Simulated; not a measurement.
Single-point calculation, with input and output: Ca

System: Ca (slab, 8 atoms in the cell).
Method: DFT PBE, scalar-relativistic, plane waves, PAW, no spin polarisation.

The structure derives from a Materials Project entry. It belongs to a series of runs on one base structure; here: clean surface. Figures and captions count atoms from 1; the log counts them from 0 in places.

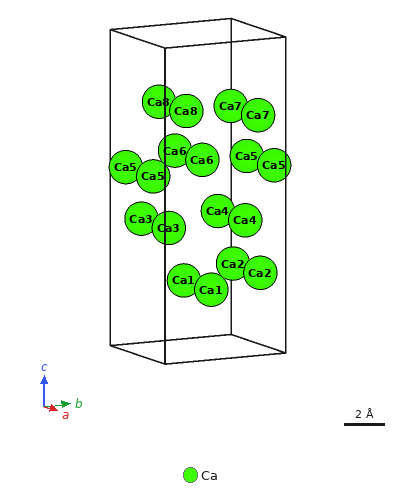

Fig. 1: The input geometry (spheres-only view of the 2 × 1 repeat of the cell, with the vacuum cut short, seen slightly off an axis; atoms are numbered from 1 in the order of the input). An atom can appear more than once, as a periodic image.

**Input file**
```yaml
crystal:
  lattice:
    - [3.94255199, 0.0, 0.0]
    - [-1.971276, 7.34151818, 0.0]
    - [0.0, 0.0, 29.5061092427]
  atoms:
    - { symbol: Ca, position: [0.7229976803, 0.4459953601, 0.3389128644] }
    - { symbol: Ca, position: [0.4561357606, 0.91227152, 0.3549982017] }
    - { symbol: Ca, position: [0.1160421601, 0.23208432, 0.4409425059] }
    - { symbol: Ca, position: [0.8491802405, 0.6983604801, 0.4570278432] }
    - { symbol: Ca, position: [0.5077993264, 0.0144090469, 0.5413792994] }
    - { symbol: Ca, position: [0.241456366, 0.4810253272, 0.5568488844] }
    - { symbol: Ca, position: [0.8984565941, 0.7934003338, 0.6392202639] }
    - { symbol: Ca, position: [0.6314069921, 0.2603309773, 0.6525919831] }
basis:
  ecutwfc: 420.0
  fft_grid_basis: typed
kpoints:
  mp_grid: { grid: [16, 8, 1] }
hamiltonian:
  xc: pbe
  pseudopotentials: { kind: paw }
scf:
  occupations: { method: gaussian, width: 0.1 }
output:
  forces: true
  eigenvalues: true
  band_densities:
    - { e_range: [-2.0, -1.0] }
    - { e_range: [-1.0, -0.5] }
    - { e_range: [-0.5, -0.25] }
    - { e_range: [-0.25, 0.0] }
    - { e_range: [0.0, 0.25] }
    - { e_range: [0.25, 0.5] }
    - { e_range: [0.5, 1.0] }
    - { e_range: [1.0, 1.5] }
  band_residual_tolerance: 1.0e-05
  write_potential: true
  elf: true
  write_density: true
  volumetric_format: npy
efield:
  axis: 3
  dipole_correction: true
  ramp_width: 0.04
checkpoint:
  read: start.run
  write: ck
  compress: false
  write_wavefunctions: false
  write_every: 100000
```

Run as:
```bash
dft run input.yaml --threads 1 --pin off --max-ram 2211MiB --backend cpu --events-out ev --progress --plain --runs-dir out
```

**Output**
```
Engine: dft, aarch64-unknown-linux-gnu
Pseudopotentials: kind: paw
Pseudopotential: Ca, paw, valence charge 10, recommended cutoff 420 eV (normal), Ca.paw
Functional definition: PBE
  parameter kappa = 0.804
  parameter beta = 0.06672455060314922
  exchange = pbe_x(kappa = kappa, mu = beta*pi^2/3)
  correlation = pbe_c(beta = beta)
Crystal: 8 atoms, lattice volume = 854.034 Å³
Basis set: ecut = 420 eV, 16753 PW (Γ), exchange–correlation on 54×108×400 points (8 copies of the dense FFT grid, shifted against one another)
Bands: 48, of which v1, the nominal top of the filled ones, is band 40 counted from 1 (39 counted from 0)
Symmetry: 1 space group operations
Space group: P1 (ITA 1), of the structure as read, at distance tolerance 9.5e-5 Å
k-points: 66 of 128 (time reversal used)
Non-local potential: Ca, projectors of the file, l = 0: 3, l = 1: 2, l = 2: 2
PAW form: soft (Blöchl's): semilocal exchange-correlation on the pseudo side does not see the compensation charge
PAW one-centre angular grid: Ca, 110 points (default); XC on 64 Gauss nodes
Initial density: read from a saved state, or passed on in memory by an earlier SCF of this step, an earlier step, the calling program or the single point that the run made first
Stability of the state it starts from, as read at its close in the unpolarized treatment: not read negative (Ritz values of 1 − χ₀K, real part plus size of imaginary part, from 1.1 to 1.9, by its mixing steps under no symmetry)
Initial wavefunctions: pseudopotential atomic-orbital guess
Functional: x = pbe(κ = 0.804, μ = 0.2195149727645171), c = pbe(β = 0.06672455060314922)
iter 1 solved again at ethr=8.06e-6 eV; its pass at ethr=3.10e-3 eV (dr2=6.45e-3 eV) is discarded
SCF iter   1: F=—  HF=-14533.195068 eV  |F-HF|=—  |Δ(HF+E_count)|=         —  Δρ=1.85e-4  dr2=1.30e-3  ethr=8.06e-6  p=0.004 e·Å  D=7.98e-4 V/Å  ΔV_dip=-0.02 eV  dr2_dipole=1.71e-5  V_vac-E_F(+/−)=2.72/2.75 eV  ⟨swp⟩=6.5  Hψ=28473  notcnv=0
efield: sawtooth ramp at fractional position 0.9800 (handed on by an earlier solve), width 0.0400; the density the first Hamiltonian is built on has a dipole p = 0.004 e·Å; the dipole correction subtracts the counter field D = 7.98e-4 V/Å, which shifts the + side's vacuum level by -0.02 eV against the − side's; the planar-averaged density in the ramp window peaks in size at 7.4e-8 e/Å³
preconditioner: auto → LDOS  [metal: Δε(μ)=0.009 eV  Ē_g=1.828 eV  σ=0.100 eV  W_gap=0.05  n_scr=88 (ndim 8)  ℏωp=5.1 eV  f_vac=0.530  D(μ)=10.71/eV (n_scr^D=36)  β→1.0]
SCF iter   2: F=—  HF=-14533.194980 eV  |F-HF|=—  |Δ(HF+E_count)|=   8.86e-5  Δρ=5.45e-5  dr2=9.04e-5  ethr=1.62e-6  p=0.003 e·Å  D=7.37e-4 V/Å  ΔV_dip=-0.02 eV  dr2_dipole=1.07e-6  V_vac-E_F(+/−)=2.73/2.75 eV  ⟨swp⟩=2.0  Hψ=3393  notcnv=0
SCF iter   3: F=—  HF=-14533.194673 eV  |F-HF|=—  |Δ(HF+E_count)|=   3.07e-4  Δρ=3.19e-5  dr2=2.72e-5  ethr=1.13e-7  p=0.003 e·Å  D=7.41e-4 V/Å  ΔV_dip=-0.02 eV  dr2_dipole=5.83e-8  V_vac-E_F(+/−)=2.73/2.75 eV  ⟨swp⟩=2.0  Hψ=5304  notcnv=0
SCF iter   4: F=—  HF=-14533.194672 eV  |F-HF|=—  |Δ(HF+E_count)|=   1.03e-6  Δρ=1.53e-5  dr2=2.00e-6  ethr=3.40e-8  p=0.003 e·Å  D=7.30e-4 V/Å  ΔV_dip=-0.02 eV  dr2_dipole=3.55e-8  V_vac-E_F(+/−)=2.73/2.75 eV  ⟨swp⟩=2.3  Hψ=5512  notcnv=0
SCF iter   5: F=—  HF=-14533.194671 eV  |F-HF|=—  |Δ(HF+E_count)|=   3.77e-7  Δρ=3.08e-6  dr2=1.03e-7  ethr=2.50e-9  p=0.003 e·Å  D=7.29e-4 V/Å  ΔV_dip=-0.02 eV  dr2_dipole=2.02e-9  V_vac-E_F(+/−)=2.73/2.75 eV  ⟨swp⟩=2.3  Hψ=5576  notcnv=0
SCF iter   6: F=-14533.194671 eV  HF=-14533.194671 eV  |F-HF|=2.41e-9  |Δ(HF+E_count)|=   2.76e-8  Δρ=8.63e-7  dr2=1.02e-8  ethr=1.25e-10  p=0.003 e·Å  D=7.28e-4 V/Å  ΔV_dip=-0.02 eV  dr2_dipole=4.62e-12  V_vac-E_F(+/−)=2.73/2.75 eV  ⟨swp⟩=30.3  Hψ=31822  notcnv=0
SCF 1 converged in 6 iterations: F = -14533.194671 eV  dr2 = 1.02e-8
  greatest PAW one-centre occupation: 0.996 electrons in one spin orbital (limit 2), on the Ca atom at site 7 (counted from 0), in its partial waves of l = 0
NSCF: frozen V_eff on 66 k-points
efield: sawtooth ramp at fractional position 0.9800 (kept from the solve that this one continues, or follows in the run), width 0.0400; the density the first Hamiltonian is built on has a dipole p = 0.003 e·Å; the dipole correction subtracts the counter field D = 7.28e-4 V/Å, which shifts the + side's vacuum level by -0.02 eV against the − side's; the planar-averaged density in the ramp window peaks in size at 7.0e-8 e/Å³
WARN: The output density's exchange-correlation potential varies sharply where the density is thin. Do not read a vacuum level from v_tot or v_xc, or from such a field of the output density. On a cell that repeats whose density bears no net charge and no dipole along the vacuum's axis use v_es (v_loc + v_h of the components); under efield.dipole_correction with no amplitude use v_es + v_field, which holds any external_charges[].barrier, or the levels of the report's work_function block, which leave it out; under a non-zero efield.amplitude the vacuum is tilted and has no level; on a cell that repeats and bears such a dipole with no correction it is tilted too, and efield.dipole_correction with no amplitude gives each side of its ramp a level where efield: is served; in a cell that repeats whose density bears a net charge (total_charge, or a fill off its count) it is curved and has none; of a slab under crystal.periodic whose density bears no net charge use v_es, which has a level on each side, short of where the two are joined; of another it falls or rises all the way out and has none; of a slab beside external_charges read slab_vacuum_level instead, which it has where they leave it neutral. The grid or the basis barely resolves most such structure, and the values can differ between equally converged runs; as a rule a tighter scf.convergence.dr2_threshold does not remove it. Where the density itself ripples (under the LDA too) a higher basis.ecutwfc lessens it. The files hold the spikes' plane waves up to the density's cutoff. Files: v_tot_of_output_density and the like, and their columns of v_z.tsv (output.write_potential); v_xc_of_output_density and the like, and their columns of v_comp_z.tsv (output.write_potential_components). Measured: with its Gaussian average of σ = 0.25 Å subtracted twice, the exchange-correlation potential is over 0.1 eV at 59 of the grid points where the equally averaged density (valence and model cores) is under 1e-3 e/Å³, and 0.263 eV at the most among them, at an averaged density of 2.6e-9 e/Å³. See output.write_potential in the manual, Limitations
SCF converged after 6 iterations
the last check of whether an eigenvalue changes by more than its tolerance under the output density was not made (no_room)
Free energy (F): -14533.194671 eV
Harris-Foulkes:  -14533.194671 eV  (|F-HF|=2.41e-9)
Internal energy: -14533.141176 eV  (E = F + TS)
E sigma→0 (E₀):  -14533.167924 eV
Entropy (-TS):   -0.053495 eV (-6.687 meV/atom)
Fermi energy:    0.421324 eV
Dipole field:    D = 0.000730 V/Å  (p = 0.003443 e·Å, saw-weighted, corrected)
Work function:   Φ+ = 2.7277 eV   Φ− = 2.7493 eV
Levels:          The Fermi level and band energies are counted from a zero that moves with the ramp; work functions are not
--- Per-component energies (eV) ---
  E_band       = -1783.822034
  E_kinetic    = 2199.690260
  E_local      = -43416.603430  (includes V_loc(G=0)·N_el)
  E_nonlocal   = 509.205874
  E_hartree    = 20395.351896
  E_xc         = -1084.282311
  E_vxc        = -1351.220111  (∫ρ·V_xc dr)
  E_paw        = -6865.741525  (= ΣΔE_a)
  E_vpaw       = -515.595920  (= ΣTr[D̂ρ^β])
  E_aug_tail   = -0.000049  (compensation charges beyond the density's cutoff)
  E_efield     = 0.000001  (sawtooth field / dipole correction)
  E_vefield    = 0.003894  (∫n·V_field dr)
  E_ewald      = 13729.238109
  E_smearing   = -0.053495  (= −TS)
  E_closure    = -0.000000  (closes the sum)
  Σ components = -14533.194671   (vs F -14533.194671, Δ=0.00e0)
--- Forces (eV/Å), atoms counted from 1 ---
  atom   1  Ca    -0.00021712     0.01124730     0.16735473
  atom   2  Ca     0.00005451     0.01720007     0.08729458
  atom   3  Ca     0.00002545    -0.02075205    -0.13825547
  atom   4  Ca     0.00201408     0.00179110    -0.11975542
  atom   5  Ca    -0.00004160    -0.00750425    -0.01998974
  atom   6  Ca     0.00071587     0.00281612    -0.01234777
  atom   7  Ca    -0.00307206     0.00582794     0.00797093
  atom   8  Ca     0.00052097    -0.01062774     0.02772056
  max |Σ_I F_I| component: 7.60e-6 eV/Å
--- Band table (eV; the first three rows and the last of 66) ---
  k-point 0: bands = ["-42.2916", "-42.1899", "-42.1291", "-42.0657", "-41.6977", "-41.6765", "-41.6252", "-41.5782", "-23.3199", "-23.2425", "-23.2292", "-23.2046", "-23.1559", "-23.1486", "-23.1066", "-23.0994", "-23.0682", "-23.0423", "-23.0050", "-22.9808", "-22.7119", "-22.6984", "-22.6837", "-22.6468", "-22.6303", "-22.6248", "-22.6168", "-22.6100", "-22.5742", "-22.5732", "-22.5391", "-22.5285", "-3.4485", "-2.8794", "-1.9638", "-0.9174", "-0.7930", "-0.7570", "-0.4797", "-0.3607", "0.3871", "0.5010", "0.5461", "0.8201", "0.9420", "1.0970", "1.2398", "1.2948"]
  k-point 1: bands = ["-42.2916", "-42.1899", "-42.1291", "-42.0657", "-41.6976", "-41.6765", "-41.6251", "-41.5782", "-23.3199", "-23.2415", "-23.2292", "-23.2046", "-23.1559", "-23.1472", "-23.1066", "-23.0994", "-23.0693", "-23.0422", "-23.0065", "-22.9808", "-22.7097", "-22.6978", "-22.6834", "-22.6470", "-22.6330", "-22.6245", "-22.6163", "-22.6088", "-22.5740", "-22.5733", "-22.5413", "-22.5284", "-3.3988", "-2.8315", "-1.9190", "-1.2970", "-0.8831", "-0.8659", "-0.3013", "-0.1891", "0.3346", "0.5135", "0.7150", "0.7506", "0.8819", "1.0837", "1.2825", "1.3476"]
  k-point 2: bands = ["-42.2915", "-42.1899", "-42.1291", "-42.0657", "-41.6975", "-41.6766", "-41.6251", "-41.5783", "-23.3199", "-23.2389", "-23.2291", "-23.2047", "-23.1559", "-23.1436", "-23.1067", "-23.0994", "-23.0720", "-23.0422", "-23.0102", "-22.9807", "-22.7042", "-22.6958", "-22.6827", "-22.6476", "-22.6408", "-22.6239", "-22.6138", "-22.6065", "-22.5738", "-22.5734", "-22.5469", "-22.5283", "-3.2510", "-2.6893", "-1.8090", "-1.7863", "-1.3204", "-0.7900", "-0.4978", "0.1944", "0.4170", "0.5419", "0.5989", "0.8297", "1.0070", "1.0364", "1.3074", "1.4248"]
  k-point 65: bands = ["-42.2877", "-42.1860", "-42.1252", "-42.0618", "-41.6933", "-41.6727", "-41.6212", "-41.5744", "-23.3135", "-23.2688", "-23.2313", "-23.2223", "-23.1720", "-23.1490", "-23.1356", "-23.1053", "-23.0922", "-23.0671", "-23.0442", "-23.0057", "-22.7189", "-22.7022", "-22.6880", "-22.6818", "-22.6659", "-22.6403", "-22.6289", "-22.6136", "-22.6087", "-22.5828", "-22.5714", "-22.5467", "-0.9260", "-0.8943", "-0.5629", "-0.4573", "-0.1705", "0.1144", "0.1455", "0.3169", "0.4621", "0.4789", "0.6041", "0.7456", "0.7693", "0.8907", "1.0172", "1.0787"]
--- Band densities, each state counted as filled ---
  window                                       electrons  max residual (eV)  cut levels
  e_range: [-2, -1]                             4.765625             3.5e-9           0
  e_range: [-1, -0.5]                           3.281250             4.4e-9           0
  e_range: [-0.5, -0.25]                        2.031250             4.7e-9           0
  e_range: [-0.25, 0]                           1.765625             5.1e-9           0
  e_range: [0, 0.25]                            4.140625             3.0e-6           0
  e_range: [0.25, 0.5]                          5.187500             7.0e-7           0
  e_range: [0.5, 1]                             7.171875             6.9e-7           0
  e_range: [1, 1.5]                             8.375000             7.7e-7           0
```

**File band_densities.tsv**
```
# window	n_electrons	max_residual_ev	n_cut_levels
# fermi_ev = 0.421324
# range_zeros_ev = 0.421324
# range_zeros_ev: from where a range's energies are measured, in spin up and in spin down where the run solves two channels
e_range_-2_-1	4.765625	3.507e-9	0
e_range_-1_-0.5	3.281250	4.383e-9	0
e_range_-0.5_-0.25	2.031250	4.673e-9	0
e_range_-0.25_0	1.765625	5.080e-9	0
e_range_0_0.25	4.140625	3.025e-6	0
e_range_0.25_0.5	5.187500	6.999e-7	0
e_range_0.5_1	7.171875	6.922e-7	0
e_range_1_1.5	8.375000	7.718e-7	0
```

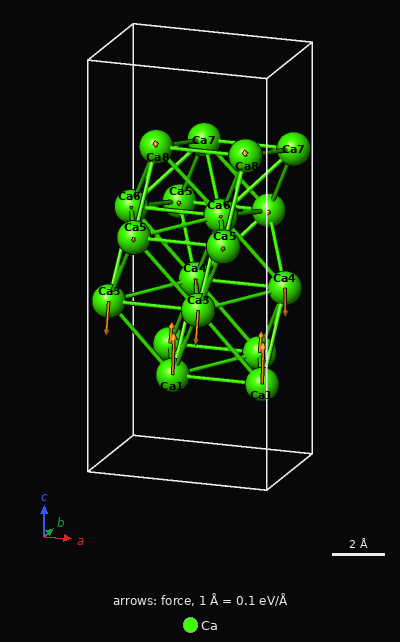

Fig. 2: Forces on the atoms as orange arrows (ball-and-stick view of the 2 × 1 repeat of the cell, with the vacuum cut short, seen slightly off an axis; atoms are numbered from 1 in the order of the input); the smallest are left out. The largest act on Ca1 (0.17 eV/Å); Ca3 (0.14 eV/Å); Ca4 (0.12 eV/Å); Ca2 (0.09 eV/Å). The geometry is not a stationary point of this energy.

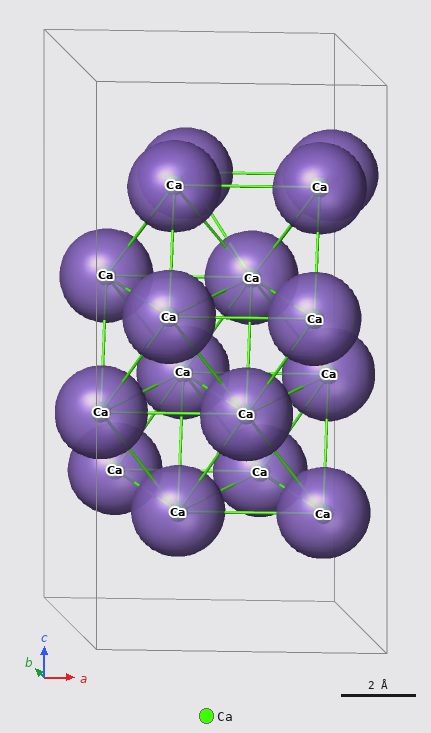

Fig. 3: Isosurface of the valence charge density (pseudo) at 0.1 e/Å³ (purple), seen slightly off an axis. Sticks mark near contacts. At this value the density breaks into separate islands; it holds about 80 % of the electrons treated as valence (semicore included). It is pinched off along the Ca–Ca (3.75 Å), Ca–Ca (3.81 Å), Ca–Ca (3.85 Å) and Ca–Ca (3.90 Å) contacts. On the grid the lowest density along these lines, outside the cores, is 0.06 e/Å³ (Ca–Ca, 3.75 Å), 0.06 e/Å³ (Ca–Ca, 3.81 Å), 0.05 e/Å³ (Ca–Ca, 3.85 Å) and 0.05 e/Å³ (Ca–Ca, 3.90 Å). Core electrons are frozen (PAW), so the fields are smoothed inside the atomic spheres.

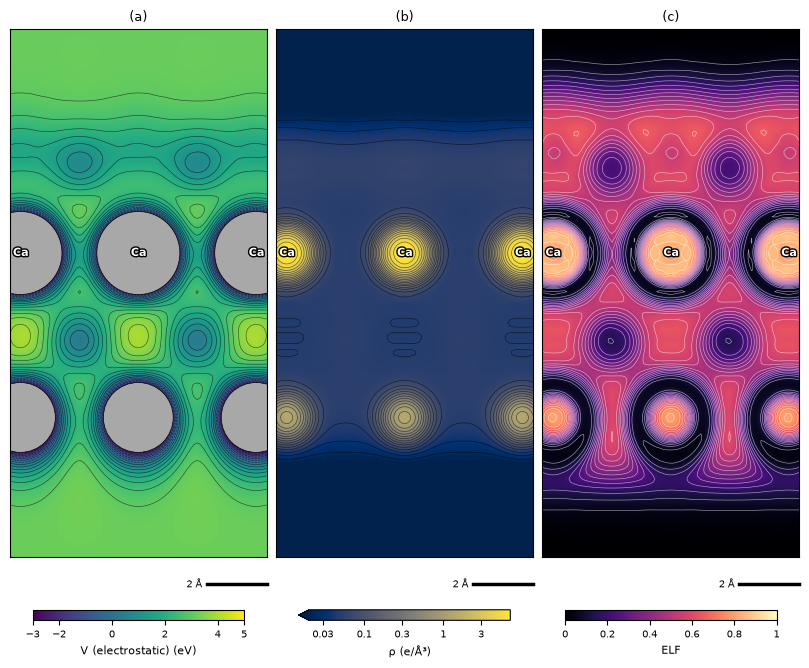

Fig. 4: (a) electrostatic potential (local pseudopotential plus Hartree) felt by an electron; (b) valence charge density (pseudo); (c) ELF on the (010) plane of the calculation cell, a cut from vacuum to vacuum. Grey discs, where drawn, cover atomic cores. Ca–Ca (3.94 Å): ρ at the midpoint is about 0.06 e/Å³; the ELF is about 0.40 at the midpoint, which marks metallic bonding. The density dies away to nearly zero in the vacuum. The strong features right at Ca lie inside the PAW spheres (semicore, d or f shells) and say nothing about bonding.

**Results in brief**

```csv
quantity,value
outcome,converged
electrons treated,80
free energy,−14533.1947 eV
"work function, top face",2.73 eV
"work function, bottom face",2.75 eV
Fermi energy,0.421 eV
gap on the k-point mesh,none (metallic)
work function (upper face),2.73 eV
largest force (length of the vector),0.168 eV/Å
hardware,"1 thread of Arm Neoverse N1, 98 GiB of memory available, shared host"
wall time,28 min
peak memory,1.8 GiB
```

**Notes**

Notes on the run: the exchange-correlation potential is rough where the density is thin.
